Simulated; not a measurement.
# GeNH₄ (doublet): one geometry, many settings

What do other methods and options give for GeNH₄ (doublet) at this geometry, and how long do they take?

Method: the settings change from run to run; program: unnamed code, Gaussian basis.

21 further runs of the same task are left out: 1 for a known fault of the program, 6 that didn't finish, 14 set aside as unsound or not needed. Runs told in other sessions of the task aren't counted.

## (1) What is computed

The geometry is a PBE0/def2-TZVP stationary point (not a proven minimum). No spin-orbit coupling is included. The filled d shell of Ge may be among the frozen orbitals whatever the setting's name suggests.

6 atoms, charge 0, spin multiplicity 2.

Atoms are counted from 1 here; the program's logs count them from 0.

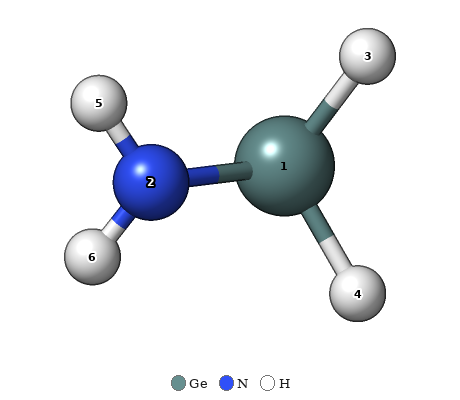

The structure; germanium teal, nitrogen blue, hydrogen white; atoms are numbered from 1 in the order of the file.

Coordinates:

```
Ge    0.0414    0.0000    0.3235
N    -0.1430    0.0000   -1.5093
H    -0.6922    1.2740    0.8177
H    -0.6922   -1.2740    0.8177
H     0.1932    0.8244   -1.9868
H     0.1932   -0.8244   -1.9868
```

## (2) BCCD on UHF/STO-3G

in.yaml

```yaml
crystal:
  periodic: [false, false, false]
  atoms:
    - {symbol: Ge, position_ang: [0.041422, 0.000000, 0.323463]}
    - {symbol: N, position_ang: [-0.143010, 0.000000, -1.509253]}
    - {symbol: H, position_ang: [-0.692154, 1.274008, 0.817677]}
    - {symbol: H, position_ang: [-0.692154, -1.274008, 0.817677]}
    - {symbol: H, position_ang: [0.193213, 0.824355, -1.986759]}
    - {symbol: H, position_ang: [0.193213, -0.824355, -1.986759]}
basis:
  gaussian: {orbitals: STO-3G}
magnetization: {spin_polarized: true, initial_magnetization: 1}
correlation: {method: bccd, electrons: valence}
```

On the command line:

```
$ dft run in.yaml --threads 1 --pin off --events-out ev --progress --plain --max-ram 2393MiB
```

Log:

```text
Functional definition: HF
  name "HF"
  cite "Fock, Z. Phys. 61, 126 (1930) doi:10.1007/BF01340294"
  parent pbe
  exchange = exact_x
  correlation = 0
300 factors; integrals over basis functions are off by at most 2.6e-5 eV
mean field evaluation 1: about -57354.7746 eV, gradient 8.4e0 eV
mean field evaluation 2: about -57354.8085 eV, gradient 8.4e0 eV
mean field evaluation 4: about -57355.4546 eV, gradient 1.2e0 eV
mean field evaluation 8: about -57355.4901 eV, gradient 8.8e-3 eV
mean field evaluation 16: about -57355.4442 eV, gradient 4.6e-1 eV
mean field -57355.49014323 eV, -2107.7753858163 hartree, gradient 1.5e-6 eV, S^2 0.752559; 0 other end points of the search recorded, 0 dependent functions left out
10 core orbitals not correlated: weight in the atoms' cores, before any rotation towards them, 1.000 or more for the frozen orbitals, at most 0.000 for the correlated occupied ones
reference -57355.49014323 eV, -2107.7753858163 hartree; 12, 11 occupied and 5, 6 virtual orbitals, 300 factors
second order -2.13983826 eV of doubles, -0.00000000 eV of singles
cycle   1  -2.62774317 eV  change   -4.9e-1 eV  update   6.8e-2
cycle   2  -2.87937653 eV  change   -2.5e-1 eV  update   2.8e-2
cycle   3  -2.91710618 eV  change   -3.8e-2 eV  update   1.3e-2
cycle   4  -2.90907162 eV  change    8.0e-3 eV  update   7.3e-3
cycle   5  -2.90610467 eV  change    3.0e-3 eV  update   2.4e-3
cycle   6  -2.90532476 eV  change    7.8e-4 eV  update   9.0e-4
cycle   7  -2.90502178 eV  change    3.0e-4 eV  update   3.5e-4
cycle   8  -2.90510512 eV  change   -8.3e-5 eV  update   1.3e-4
cycle   9  -2.90516854 eV  change   -6.3e-5 eV  update   6.0e-5
cycle  10  -2.90514049 eV  change    2.8e-5 eV  update   1.6e-5
Total energy: -57358.39528373 eV, -2107.8821477602 hartree
```

Wall time 0.78 s (1 thread of Arm Neoverse N1, shared host).

From the report: ⟨S²⟩ of the determinant 0.753 (pure doublet: 0.75); correlation -2.9051 eV; largest double amplitude 0.06.

## (3) MP2 on ROHF/cc-pVDZ

Edit in.yaml of step 2 so:

```diff
@@ -10,4 +10,6 @@
 basis:
-  gaussian: {orbitals: STO-3G}
-magnetization: {spin_polarized: true, initial_magnetization: 1}
-correlation: {method: bccd, electrons: valence}
+  gaussian: {orbitals: cc-pVDZ}
+magnetization: {spin_polarized: false, initial_magnetization: 1}
+correlation: {method: mp2, electrons: outside_noble_gas}
+accuracy: high
+scf: {lower_state_search: off}
```

Launched as before.

Log:

```text
Functional definition: HF
  name "HF"
  cite "Fock, Z. Phys. 61, 126 (1930) doi:10.1007/BF01340294"
  parent pbe
  exchange = exact_x
  correlation = 0
these checks for a lower state are left out or cut short: stability, starts, cluster_reference, orbital_swaps, neighbouring_geometries, increment
1378 factors; integrals over basis functions are off by at most 4.8e-9 eV
mean field evaluation 1: about -58014.8897 eV, gradient 2.8e1 eV
mean field evaluation 2: about -58014.8981 eV, gradient 2.8e1 eV
mean field evaluation 4: about -58016.8433 eV, gradient 3.0e0 eV
mean field evaluation 8: about -58016.8963 eV, gradient 1.4e-3 eV
mean field -58016.89634560 eV, -2132.0816154359 hartree, gradient 1.5e-8 eV, S^2 0.750000; 0 other end points of the search recorded, 0 dependent functions left out
15 core orbitals not correlated: weight in the atoms' cores, before any rotation towards them, 0.998 or more for the frozen orbitals, at most 0.002 for the correlated occupied ones
reference -58016.89634560 eV, -2132.0816154359 hartree; 7, 6 occupied and 39, 40 virtual orbitals, 1378 factors
second order -7.11763252 eV of doubles, -0.03092941 eV of singles
Total energy: -58024.04490753 eV, -2132.3443202416 hartree
Checks for a lower state left out: stability, starts, cluster_reference, orbital_swaps, neighbouring_geometries, increment
```

Run time: 2.6 s. Hardware: 1 thread of Arm Neoverse N1, shared host.

## (4) BCCD(T) on UHF/cc-pVDZ

Edit in.yaml of step 3 so:

```diff
@@ -11,5 +11,5 @@
   gaussian: {orbitals: cc-pVDZ}
-magnetization: {spin_polarized: false, initial_magnetization: 1}
-correlation: {method: mp2, electrons: outside_noble_gas}
-accuracy: high
-scf: {lower_state_search: off}
+magnetization: {spin_polarized: true, initial_magnetization: 1}
+correlation: {method: bccd_t, electrons: outside_noble_gas, diis_vectors: 12}
+scf: {omitted_lower_state_checks: [cluster_reference]}
+output: {forces: true}
```

Same command.

Log:

```text
Functional definition: HF
  name "HF"
  cite "Fock, Z. Phys. 61, 126 (1930) doi:10.1007/BF01340294"
  parent pbe
  exchange = exact_x
  correlation = 0
these checks for a lower state are left out or cut short: cluster_reference
637 factors; integrals over basis functions are off by at most 8.7e-4 eV
mean field evaluation 1: about -58014.9307 eV, gradient 2.0e1 eV
mean field evaluation 2: about -58014.9331 eV, gradient 2.0e1 eV
mean field evaluation 4: about -58016.9050 eV, gradient 2.0e0 eV
mean field evaluation 8: about -58016.9538 eV, gradient 3.4e-2 eV
mean field -58016.95379576 eV, -2132.0837266905 hartree, gradient 1.6e-6 eV, S^2 0.757158; 0 other end points of the search recorded, 0 dependent functions left out
15 core orbitals not correlated: weight in the atoms' cores, before any rotation towards them, 0.998 or more for the frozen orbitals, at most 0.002 for the correlated occupied ones
reference -58016.95379576 eV, -2132.0837266905 hartree; 7, 6 occupied and 39, 40 virtual orbitals, 637 factors
second order -7.09928424 eV of doubles, -0.00000000 eV of singles
cycle   1  -7.61785616 eV  change   -5.2e-1 eV  update   7.0e-2
cycle   2  -7.86106312 eV  change   -2.4e-1 eV  update   2.4e-2
cycle   3  -7.90866630 eV  change   -4.8e-2 eV  update   1.4e-2
cycle   4  -7.90265970 eV  change    6.0e-3 eV  update   6.2e-3
cycle   5  -7.90032051 eV  change    2.3e-3 eV  update   3.7e-3
cycle   6  -7.89935408 eV  change    9.7e-4 eV  update   1.6e-3
cycle   7  -7.89942677 eV  change   -7.3e-5 eV  update   4.9e-4
cycle   8  -7.89951865 eV  change   -9.2e-5 eV  update   2.0e-4
cycle   9  -7.89956022 eV  change   -4.2e-5 eV  update   9.2e-5
cycle  10  -7.89954135 eV  change    1.9e-5 eV  update   3.6e-5
cycle  11  -7.89954399 eV  change   -2.6e-6 eV  update   1.3e-5
cycle  12  -7.89954446 eV  change   -4.8e-7 eV  update   4.6e-6
cycle  13  -7.89954291 eV  change    1.6e-6 eV  update   1.9e-6
perturbative correction -0.21245368 eV, -0.0078075286 hartree
the calculation of the forces begins
mean field evaluation 16: about -58016.9538 eV, gradient 1.6e-6 eV
Total energy: -58025.06579235 eV, -2132.3818370666 hartree
Atom 0 at     0.041422     0.000000     0.323463 Å, force     0.169804    -0.000000     0.394553 eV/Å
Atom 1 at    -0.143010     0.000000    -1.509253 Å, force    -0.576844     0.000000     0.021549 eV/Å
Atom 2 at    -0.692154     1.274008     0.817677 Å, force    -0.052365     0.076035     0.061971 eV/Å
Atom 3 at    -0.692154    -1.274008     0.817677 Å, force    -0.052365    -0.076035     0.061971 eV/Å
Atom 4 at     0.193213     0.824355    -1.986759 Å, force     0.255885     0.409400    -0.270022 eV/Å
Atom 5 at     0.193213    -0.824355    -1.986759 Å, force     0.255885    -0.409400    -0.270022 eV/Å
Dipole moment:     0.217723    -0.000000    -0.215519 e Å
Checks for a lower state left out: cluster_reference
```

Run time: 17 s. Hardware: 1 thread of Arm Neoverse N1, shared host; peak memory 0.29 GiB.

From the report: ⟨S²⟩ of the determinant 0.757 (pure doublet: 0.75); correlation -8.1120 eV; largest double amplitude 0.03.

## (5) CCSD on UHF/cc-pVDZ

Edit in.yaml of step 4 so:

```diff
@@ -12,4 +12,4 @@
 magnetization: {spin_polarized: true, initial_magnetization: 1}
-correlation: {method: bccd_t, electrons: outside_noble_gas, diis_vectors: 12}
-scf: {omitted_lower_state_checks: [cluster_reference]}
+correlation: {method: ccsd, electrons: outside_noble_gas}
+scf: {lower_state_search: off}
 output: {forces: true}
```

Launched as before.

Log:

```text
Functional definition: HF
  name "HF"
  cite "Fock, Z. Phys. 61, 126 (1930) doi:10.1007/BF01340294"
  parent pbe
  exchange = exact_x
  correlation = 0
these checks for a lower state are left out or cut short: starts, cluster_reference, orbital_swaps, neighbouring_geometries, increment
637 factors; integrals over basis functions are off by at most 8.7e-4 eV
mean field evaluation 1: about -58014.9307 eV, gradient 2.0e1 eV
mean field evaluation 2: about -58014.9331 eV, gradient 2.0e1 eV
mean field evaluation 4: about -58016.9050 eV, gradient 2.0e0 eV
mean field evaluation 8: about -58016.9538 eV, gradient 3.4e-2 eV
mean field -58016.95379576 eV, -2132.0837266905 hartree, gradient 1.6e-6 eV, S^2 0.757158; 0 other end points of the search recorded, 0 dependent functions left out
15 core orbitals not correlated: weight in the atoms' cores, before any rotation towards them, 0.998 or more for the frozen orbitals, at most 0.002 for the correlated occupied ones
reference -58016.95379576 eV, -2132.0837266905 hartree; 7, 6 occupied and 39, 40 virtual orbitals, 637 factors
second order -7.09928424 eV of doubles, -0.00000000 eV of singles
cycle   1  -7.60414494 eV  change   -5.0e-1 eV  update   7.0e-2
cycle   2  -7.86089658 eV  change   -2.6e-1 eV  update   2.4e-2
cycle   3  -7.91391930 eV  change   -5.3e-2 eV  update   1.4e-2
cycle   4  -7.91186178 eV  change    2.1e-3 eV  update   5.9e-3
cycle   5  -7.91183770 eV  change    2.4e-5 eV  update   3.1e-3
cycle   6  -7.91203001 eV  change   -1.9e-4 eV  update   1.2e-3
cycle   7  -7.91203681 eV  change   -6.8e-6 eV  update   3.3e-4
cycle   8  -7.91215754 eV  change   -1.2e-4 eV  update   1.5e-4
cycle   9  -7.91215030 eV  change    7.2e-6 eV  update   5.8e-5
cycle  10  -7.91214562 eV  change    4.7e-6 eV  update   2.3e-5
cycle  11  -7.91215071 eV  change   -5.1e-6 eV  update   8.3e-6
cycle  12  -7.91214762 eV  change    3.1e-6 eV  update   3.2e-6
cycle  13  -7.91214770 eV  change   -8.3e-8 eV  update   1.3e-6
the calculation of the forces begins
mean field evaluation 16: about -58016.9538 eV, gradient 1.6e-6 eV
Total energy: -58024.86594346 eV, -2132.3744927555 hartree
Atom 0 at     0.041422     0.000000     0.323463 Å, force     0.097732     0.000000     0.313930 eV/Å
Atom 1 at    -0.143010     0.000000    -1.509253 Å, force    -0.490640     0.000000     0.045906 eV/Å
Atom 2 at    -0.692154     1.274008     0.817677 Å, force    -0.028824     0.052006     0.060473 eV/Å
Atom 3 at    -0.692154    -1.274008     0.817677 Å, force    -0.028824    -0.052006     0.060473 eV/Å
Atom 4 at     0.193213     0.824355    -1.986759 Å, force     0.225278     0.347676    -0.240392 eV/Å
Atom 5 at     0.193213    -0.824355    -1.986759 Å, force     0.225278    -0.347676    -0.240392 eV/Å
Dipole moment:     0.225042    -0.000000    -0.200855 e Å
Checks for a lower state left out: starts, cluster_reference, orbital_swaps, neighbouring_geometries, increment
```

Run time: 10 s. Hardware: 1 thread of Arm Neoverse N1, shared host.

From the report: ⟨S²⟩ of the determinant 0.757 (pure doublet: 0.75); correlation -7.9121 eV; T1 0.017; largest double amplitude 0.03.

## (6) CCSD/cc-pVDZ

Edit in.yaml of step 5 so:

```diff
@@ -12,4 +12,4 @@
 magnetization: {spin_polarized: true, initial_magnetization: 1}
-correlation: {method: ccsd, electrons: outside_noble_gas}
-scf: {lower_state_search: off}
+hamiltonian: {xc: {name: PBE0}}
+correlation: {method: ccsd, electrons: valence}
 output: {forces: true}
```

Launched as before.

Log:

```text
Functional definition: PBE0
  name "PBE0"
  cite "Adamo & Barone, J. Chem. Phys. 110, 6158 (1999) doi:10.1063/1.478522"
  cite "Perdew, Burke & Ernzerhof, Phys. Rev. Lett. 77, 3865 (1996) doi:10.1103/PhysRevLett.77.3865"
  parent pbe
  parameter a = 0.25
  parameter kappa = 0.804
  parameter beta = 0.06672455060314922
  exchange = (1 - a)*pbe_x(kappa = kappa, mu = beta*pi^2/3) + a*exact_x
  correlation = pbe_c(beta = beta)
637 factors; integrals over basis functions are off by at most 8.7e-4 eV
mean field evaluation 1: about -58057.6616 eV, gradient 3.5e1 eV
mean field evaluation 2: about -58057.7338 eV, gradient 3.5e1 eV
mean field evaluation 4: about -58062.3709 eV, gradient 5.9e0 eV
mean field evaluation 8: about -58062.6163 eV, gradient 7.6e-2 eV
mean field evaluation 16: about -58062.6164 eV, gradient 2.4e-5 eV
mean field -58062.61638913 eV, -2133.7617960457 hartree, gradient 5.5e-7 eV, S^2 0.752753; 1 other end points of the search recorded, 0 dependent functions left out
10 core orbitals not correlated: weight in the atoms' cores, before any rotation towards them, 1.000 or more for the frozen orbitals, at most 0.000 for the correlated occupied ones
reference -58016.47379022 eV, -2132.0660868122 hartree; 12, 11 occupied and 39, 40 virtual orbitals, 637 factors
second order -8.06565041 eV of doubles, -0.34317200 eV of singles
cycle   1  -8.54952446 eV  change   -1.5e-1 eV  update   7.2e-2
cycle   2  -8.78952802 eV  change   -2.4e-1 eV  update   2.4e-2
cycle   3  -8.86085918 eV  change   -7.1e-2 eV  update   9.0e-3
cycle   4  -8.86264339 eV  change   -1.8e-3 eV  update   2.6e-3
cycle   5  -8.86309276 eV  change   -4.5e-4 eV  update   1.2e-3
cycle   6  -8.86297140 eV  change    1.2e-4 eV  update   5.1e-4
cycle   7  -8.86300283 eV  change   -3.1e-5 eV  update   2.3e-4
cycle   8  -8.86307165 eV  change   -6.9e-5 eV  update   9.1e-5
cycle   9  -8.86306801 eV  change    3.6e-6 eV  update   3.4e-5
cycle  10  -8.86306841 eV  change   -4.0e-7 eV  update   1.3e-5
cycle  11  -8.86307450 eV  change   -6.1e-6 eV  update   5.0e-6
cycle  12  -8.86307292 eV  change    1.6e-6 eV  update   1.6e-6
the calculation of the forces begins
mean field evaluation 32: about -58062.5465 eV, gradient 3.1e-1 eV
Total energy: -58025.33686314 eV, -2132.3917987346 hartree
Atom 0 at     0.041422     0.000000     0.323463 Å, force    -0.014069    -0.000000     0.247594 eV/Å
Atom 1 at    -0.143010     0.000000    -1.509253 Å, force    -0.478100     0.000000     0.157017 eV/Å
Atom 2 at    -0.692154     1.274008     0.817677 Å, force     0.021177    -0.026805     0.029167 eV/Å
Atom 3 at    -0.692154    -1.274008     0.817677 Å, force     0.021177     0.026805     0.029167 eV/Å
Atom 4 at     0.193213     0.824355    -1.986759 Å, force     0.224908     0.342996    -0.231472 eV/Å
Atom 5 at     0.193213    -0.824355    -1.986759 Å, force     0.224908    -0.342996    -0.231472 eV/Å
Dipole moment:     0.222395     0.000000    -0.200243 e Å
```

Wall time 27 s (1 thread of Arm Neoverse N1, shared host).

From the report: ⟨S²⟩ of the determinant 0.753 (pure doublet: 0.75); correlation -8.8631 eV; T1 0.013; largest double amplitude 0.03. The orbitals are Kohn-Sham ones, so correlation energy and T1 don't compare with those on Hartree-Fock orbitals.

## (7) All runs side by side

Where basis and cores are those of an earlier UCCSDT(Q)/cc-pVDZ run (-58025.1032 eV), and the records show the same count of frozen orbitals and kind of state, the miss against it is given; a blank cell means that this couldn't be shown.

```tsv
level	correlated	functions	energy (eV)	from UCCSDT(Q) (meV)	time
BCCD on UHF/STO-3G	valence	27	-57358.3953		0.78 s
MP2 on ROHF/cc-pVDZ	outside noble gas	61	-58024.0449	1058.3	2.6 s
BCCD(T) on UHF/cc-pVDZ	outside noble gas	61	-58025.0658	37.4	17 s
CCSD on UHF/cc-pVDZ	outside noble gas	61	-58024.8659	237.3	10 s
CCSD/cc-pVDZ (on PBE0 orbitals)	valence	61	-58025.3369		27 s
```

## (8) What came out

| quantity | value |
| --- | --- |
| runs | 5 |
| quickest | BCCD on UHF/STO-3G, 0.78 s |
| slowest | CCSD/cc-pVDZ (on PBE0 orbitals), 27 s |

What this shows: Total energies in different bases, with other cores or another treatment of relativity can't be set against each other. «valence» and «outside noble gas» are the program's key words; the logs give how many orbitals each freezes, and for Ga to Kr the 3d shell needn't follow the word's plain sense. CCSD/cc-pVDZ (on PBE0 orbitals) took 35 times as long as BCCD on UHF/STO-3G; the jobs differ in more than the method. Among the correlated runs with a miss given, it spans +37 to +1058 meV.
